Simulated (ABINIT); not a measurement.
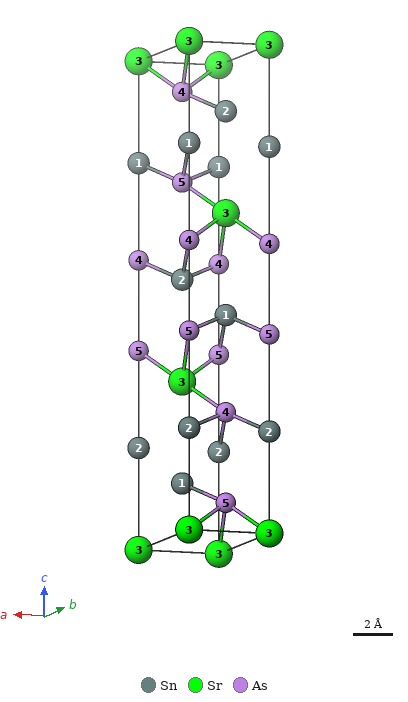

*The structure (ball-and-stick view of the cell 3 times as large as that of the calculation, set on its symmetry axes, seen at an oblique angle; atoms are numbered from 1 in the order of the input).*

# Positron calculation of SrSn2As2 (part 1 of 2)

System: SrSn2As2 (R-3m, 5 atoms in the cell).
Method: Kohn-Sham DFT of a periodic cell, PBE, JTH PAW PBE v2.0, no spin polarisation (ABINIT 10.8.3).

The structure derives from an entry of the Crystallography Open Database.

### Input
```
# Datasets
ndtset 2

# Pseudopotentials
pp_dirpath "./"
pseudos "Sn.GGA_PBE-JTH.xml, Sr.GGA_PBE-JTH.xml, As.GGA_PBE-JTH.xml"

# Structure
acell 3*1.0 Angstrom
rprim
     2.1020000000     1.2135902658     8.9086666667
    -2.1020000000     1.2135902658     8.9086666667
     0.0000000000    -2.4271805317     8.9086666667
ntypat 3
znucl 50 38 33
natom 5
typat 1 1 2 3 3
xred
   0.7914000000   0.7914000000   0.7914000000
   0.2086000000   0.2086000000   0.2086000000
            0.0            0.0            0.0
   0.5926400000   0.5926400000   0.5926400000
   0.4073600000   0.4073600000   0.4073600000

# Plane-wave basis
ecut 16.0
pawecutdg 32.0

# Exchange and correlation
ixc 11

# SCF cycle
nstep 80

# Output
iomode 3
prteig 0
prtebands 0
prtwf 0

# Dataset 1: electrons
kptopt1 1
ngkpt1 5 5 5
nshiftk1 1
shiftk1 0.0 0.0 0.0
nband1 41
occopt1 7
tsmear1 0.1 eV
tolvrs1 1.0e-10
prtden1 1

# Dataset 2: positron in the electrons' density
positron2 1
ixcpositron2 31
getden2 1
kptopt2 0
nkpt2 1
kpt2 0.0 0.0 0.0
nband2 1
occopt2 2
occ2 1.0
posocc2 1.0
toldfe2 1.0e-7
nline2 10
nnsclo2 2
optforces2 0
optstress2 0
prtden2 0
```

Machine: 1 thread of Arm Neoverse V1, 24 GiB of memory available, shared host.

Command:
```bash
abinit run.abi > log 2>&1
```

### Log
```
.Version 10.8.3 of ABINIT
 DATASET    1 : space group R-3 m (#166); Bravais hR (rhombohedral)
================================================================================
 Values of the parameters that define the memory need for DATASET  1.
     intxc =       0    ionmov =       0      iscf =      17    lmnmax =      18
     lnmax =       6     mgfft =      64  mpssoang =       3    mqgrid =    3001
     natom =       5  nloc_mem =       2    nspden =       1   nspinor =       1
    nsppol =       1      nsym =      12    n1xccc =       1    ntypat =       3
    occopt =       7   xclevel =       2
       mpw =        2824          nfft =      262144          nkpt =          19
 PAW method is used; the additional fine FFT grid is defined by:
   mgfftf=        90    nfftf =    729000
================================================================================
================================================================================

 DATASET    2 : space group R-3 m (#166); Bravais hR (rhombohedral)
================================================================================
 Values of the parameters that define the memory need for DATASET  2.
     intxc =       0    ionmov =       0      iscf =      17    lmnmax =      18
     lnmax =       6     mgfft =      64  mpssoang =       3    mqgrid =    3001
     natom =       5  nloc_mem =       2    nspden =       1   nspinor =       1
    nsppol =       1      nsym =      12    n1xccc =       1    ntypat =       3
    occopt =       2   xclevel =       2
       mpw =        1411          nfft =      262144          nkpt =           1
 PAW method is used; the additional fine FFT grid is defined by:
   mgfftf=        90    nfftf =    729000
================================================================================
================================================================================

--------------------------------------------------------------------------------
------------- Echo of variables that govern the present computation ------------
--------------------------------------------------------------------------------
 -outvars: echo values of preprocessed input variables --------
            acell      1.8897261259E+00  1.8897261259E+00  1.8897261259E+00 Bohr
              amu      1.18710000E+02  8.76200000E+01  7.49215900E+01
             ecut      1.60000000E+01 Hartree
           getden1          0
           getden2          1
              ixc          11
      ixcpositron1          1
      ixcpositron2         31
           jdtset        1    2
           kptopt1          1
           kptopt2          0
         kptrlatt        5    0    0      0    5    0      0    0    5
          kptrlen1     3.97220432E+01
          kptrlen2     3.00000000E+01
            natom           5
            nband1         41
            nband2          1
           ndtset           2
            ngfft          64      64      64
          ngfftdg          90      90      90
             nkpt1         19
             nkpt2          1
            nline1          4
            nline2         10
           nnsclo1          0
           nnsclo2          2
            nstep          80
             nsym          12
           ntypat           3
           occopt1          7
           occopt2          2
        optforces1          2
        optforces2          0
        optstress1          1
        optstress2          0
        pawecutdg      3.20000000E+01 Hartree
         positron1          0
         positron2          1
           prtden1          1
           prtden2          0
        prtebands           0
           prteig           0
            prtwf           0
            rprim      2.1020000000E+00  1.2135902658E+00  8.9086666667E+00
                      -2.1020000000E+00  1.2135902658E+00  8.9086666667E+00
                       0.0000000000E+00 -2.4271805317E+00  8.9086666667E+00
           shiftk1     0.00000000E+00  0.00000000E+00  0.00000000E+00
           shiftk2     5.00000000E-01  5.00000000E-01  5.00000000E-01
          spgroup         166
           toldfe1     0.00000000E+00 Hartree
           toldfe2     1.00000000E-07 Hartree
           tolvrs1     1.00000000E-10
           tolvrs2     0.00000000E+00
           tsmear1     3.67493222E-03 Hartree
           tsmear2     1.00000000E-02 Hartree
            typat      1  1  2  3  3
           useylm           1
           xangst      8.6440041484E-17 -7.9140260669E-11  2.1150956400E+01
                      -2.6056559634E-17 -2.0860058816E-11  5.5750436000E+00
                       0.0000000000E+00  0.0000000000E+00  0.0000000000E+00
                      -2.6850009297E-16 -5.9264320036E-11  1.5838896640E+01
                       1.5344866261E-16 -4.0736251685E-11  1.0887103360E+01
            xcart      1.6334800472E-16 -1.4955341820E-10  3.9969514897E+01
                      -4.9239761492E-17 -3.9419798133E-11  1.0535305544E+01
                       0.0000000000E+00  0.0000000000E+00  0.0000000000E+00
                      -5.0739164050E-16 -1.1199333391E-10  2.9931176786E+01
                       2.8997594672E-16 -7.6980359081E-11  2.0573643655E+01
             xred      7.9140000000E-01  7.9140000000E-01  7.9140000000E-01
                       2.0860000000E-01  2.0860000000E-01  2.0860000000E-01
                       0.0000000000E+00  0.0000000000E+00  0.0000000000E+00
                       5.9264000000E-01  5.9264000000E-01  5.9264000000E-01
                       4.0736000000E-01  4.0736000000E-01  4.0736000000E-01
            znucl       50.00000   38.00000   33.00000

================================================================================

 chkinp: Checking input parameters for consistency, jdtset=   1.

 chkinp: Checking input parameters for consistency, jdtset=   2.

================================================================================
== DATASET  1 ==================================================================

--- !DatasetInfo
iteration_state: {dtset: 1, }
dimensions: {natom: 5, nkpt: 19, mband: 41, nsppol: 1, nspinor: 1, nspden: 1, mpw: 2824, }
cutoff_energies: {ecut:  16.0, pawecutdg:  32.0, }
electrons: {nelect:   6.80000000E+01, charge:   0.00000000E+00, occopt:   7.00000000E+00, tsmear:   3.67493222E-03, }
meta: {optdriver: 0, ionmov: 0, optcell: 0, iscf: 17, paral_kgb: 0, }
...

 Exchange-correlation functional for the present dataset will be:
  GGA: Perdew-Burke-Ernzerhof functional - ixc=11
  J.P.Perdew, K.Burke, M.Ernzerhof, PRL 77, 3865 (1996)

 Real(R)+Recip(G) space primitive vectors, cartesian coordinates (Bohr,Bohr^-1):
 R(1)=  3.9722043  2.2933532 16.8349401  G(1)=  0.1258747  0.0726738  0.0198001
 R(2)= -3.9722043  2.2933532 16.8349401  G(2)= -0.1258747  0.0726738  0.0198001
 R(3)=  0.0000000 -4.5867065 16.8349401  G(3)=  0.0000000 -0.1453476  0.0198001
 Unit cell volume ucvol=  9.2016425E+02 bohr^3
 Angles (23,13,12)=  2.63177439E+01  2.63177439E+01  2.63177439E+01 degrees

 Coarse grid specifications (used for wave-functions):

 getcut: wavevector=  0.0000  0.0000  0.0000  ngfft=  64  64  64
         ecut(hartree)=     16.000   => boxcut(ratio)=   2.03771

 Fine grid specifications (used for densities):

 getcut: wavevector=  0.0000  0.0000  0.0000  ngfft=  90  90  90
         ecut(hartree)=     32.000   => boxcut(ratio)=   2.02594

--- Pseudopotential description ------------------------------------------------
- pspini: atom type   1  psp file is ./Sn.GGA_PBE-JTH.xml
 Pseudopotential format is: paw10
 basis_size (lnmax)=  6 (lmn_size= 18), orbitals=   0   0   1   1   2   2
 Spheres core radius: rc_sph= 2.51086398
 Shapefunction is BESSEL type: shapef(r,l)=aa(1,l)*jl(q(1,l)*r)+aa(2,l)*jl(q(2,l)*r)
 Radius for shape functions =  1.40702157
 Compensation charge density is not taken into account in XC energy/potential

- pspini: atom type   2  psp file is ./Sr.GGA_PBE-JTH.xml
 Pseudopotential format is: paw10
 basis_size (lnmax)=  6 (lmn_size= 18), orbitals=   0   0   1   1   2   2
 Spheres core radius: rc_sph= 2.20669967
 Shapefunction is SIN type: shapef(r)=[sin(pi*r/rshp)/(pi*r/rshp)]**2
 Radius for shape functions =  1.70850426
 Compensation charge density is not taken into account in XC energy/potential

- pspini: atom type   3  psp file is ./As.GGA_PBE-JTH.xml
 Pseudopotential format is: paw10
 basis_size (lnmax)=  6 (lmn_size= 18), orbitals=   0   0   1   1   2   2
 Spheres core radius: rc_sph= 2.10391912
 Shapefunction is BESSEL type: shapef(r,l)=aa(1,l)*jl(q(1,l)*r)+aa(2,l)*jl(q(2,l)*r)
 Radius for shape functions =  1.70360438
 Compensation charge density is not taken into account in XC energy/potential

   8.27098340E+03                                ecore*ucvol(ha*bohr**3)
--------------------------------------------------------------------------------

================================================================================

--- !BeginCycle
iteration_state: {dtset: 1, }
solver: {iscf: 17, nstep: 80, nline: 4, wfoptalg: 10, }
tolerances: {tolvrs: 1.00E-10, }
...

     iter   Etot(hartree)      deltaE(h)  residm     nres2
 ETOT  1  -396.85324554280    -3.969E+02 5.406E-01 1.032E+01
 ETOT  2  -398.31558369147    -1.462E+00 4.547E-02 6.674E+00
 ETOT  3  -398.30940198983     6.182E-03 1.591E-02 2.357E+00
 ETOT  4  -398.30630643992     3.096E-03 1.056E-02 1.000E-01
 ETOT  5  -398.30647949028    -1.731E-04 3.909E-03 1.062E-02
 ETOT  6  -398.30648586087    -6.371E-06 3.300E-03 1.580E-03
 ETOT  7  -398.30648721543    -1.355E-06 7.705E-04 1.128E-04
 ETOT  8  -398.30648749002    -2.746E-07 1.028E-03 2.218E-05
 ETOT  9  -398.30648753984    -4.982E-08 6.232E-04 4.390E-06
 ETOT 10  -398.30648754337    -3.530E-09 8.513E-04 7.542E-07
 ETOT 11  -398.30648754299     3.824E-10 7.111E-04 5.972E-08
 ETOT 12  -398.30648754324    -2.536E-10 8.499E-04 1.505E-08
 ETOT 13  -398.30648754325    -9.663E-12 6.091E-04 1.525E-09
 ETOT 14  -398.30648754325     2.899E-12 6.446E-04 6.224E-10
 ETOT 15  -398.30648754324     7.844E-12 4.105E-04 5.075E-11

 At SCF step   15       nres2   =  5.07E-11 < tolvrs=  1.00E-10 =>converged.

 Cartesian components of stress tensor (hartree/bohr^3)
  sigma(1 1)= -8.05257162E-05  sigma(3 2)=  3.62480916E-14
  sigma(2 2)= -8.05257162E-05  sigma(3 1)=  0.00000000E+00
  sigma(3 3)= -4.75721289E-05  sigma(2 1)=  0.00000000E+00

--- !ResultsGS
iteration_state: {dtset: 1, }
comment   : Summary of ground state results
lattice_vectors:
- [  3.9722043,   2.2933532,  16.8349401, ]
- [ -3.9722043,   2.2933532,  16.8349401, ]
- [  0.0000000,  -4.5867065,  16.8349401, ]
lattice_lengths: [  17.44858,   17.44858,   17.44858, ]
lattice_angles: [ 26.318,  26.318,  26.318, ] # degrees, (23, 13, 12)
lattice_volume:   9.2016425E+02
convergence: {deltae:  7.844E-12, res2:  5.075E-11, residm:  4.105E-04, diffor: null, }
etotal    :  -3.98306488E+02
entropy   :   0.00000000E+00
fermie    :   2.28828582E-01
cartesian_stress_tensor: # hartree/bohr^3
- [ -8.05257162E-05,   0.00000000E+00,   0.00000000E+00, ]
- [  0.00000000E+00,  -8.05257162E-05,   3.62480916E-14, ]
- [  0.00000000E+00,   3.62480916E-14,  -4.75721289E-05, ]
pressure_GPa:   2.0460E+00
xred      :
- [  7.9140E-01,   7.9140E-01,   7.9140E-01, Sn]
- [  2.0860E-01,   2.0860E-01,   2.0860E-01, Sn]
- [  0.0000E+00,   0.0000E+00,   0.0000E+00, Sr]
- [  5.9264E-01,   5.9264E-01,   5.9264E-01, As]
- [  4.0736E-01,   4.0736E-01,   4.0736E-01, As]
cartesian_forces: # hartree/bohr
- [  2.73560312E-20,   5.40715537E-19,   1.67424028E-03, ]
- [  6.18079042E-20,   2.25791060E-19,  -1.67424028E-03, ]
- [  2.61422402E-19,  -3.02565423E-19,  -0.00000000E+00, ]
- [  2.10170060E-19,  -7.18576678E-19,   2.75370302E-03, ]
- [ -5.60756397E-19,   2.54635504E-19,  -2.75370302E-03, ]
force_length_stats: {min:   3.99859360E-19, max:   2.75370302E-03, mean:   1.77117732E-03, }
...

 Integrated electronic density in atomic spheres:
 ------------------------------------------------
 Atom  Sphere_radius  Integrated_density
    1        2.51086         11.87788967
    2        2.51086         11.87788967
    3        2.20670          7.30509754
    4        2.10392         12.66902240
    5        2.10392         12.66902240

================================================================================

 ----iterations are completed or convergence reached----

 Mean square residual over all n,k,spin=   11.880E-07; max=  41.046E-05
 reduced coordinates (array xred) for    5 atoms
       0.791400000000      0.791400000000      0.791400000000
       0.208600000000      0.208600000000      0.208600000000
       0.000000000000      0.000000000000      0.000000000000
       0.592640000000      0.592640000000      0.592640000000
       0.407360000000      0.407360000000      0.407360000000
 rms dE/dt=  3.4313E-02; max dE/dt=  4.6358E-02; dE/dt below (all hartree)
    1      -0.028185734971     -0.028185734971     -0.028185734971
    2       0.028185734971      0.028185734971      0.028185734971
    3       0.000000000000      0.000000000000      0.000000000000
    4      -0.046358425532     -0.046358425532     -0.046358425532
    5       0.046358425532      0.046358425532      0.046358425532

 cartesian coordinates (angstrom) at end:
    1      0.00000000000000    -0.00000000007914    21.15095640007914
    2     -0.00000000000000    -0.00000000002086     5.57504360002086
    3      0.00000000000000     0.00000000000000     0.00000000000000
    4     -0.00000000000000    -0.00000000005926    15.83889664005926
    5      0.00000000000000    -0.00000000004074    10.88710336004074
```

Time and hardware: the ABINIT run behind this (5 atoms in its input) took 5.5 min of wall time on one thread of Arm Neoverse V1. The machine was shared, so the time is rough.
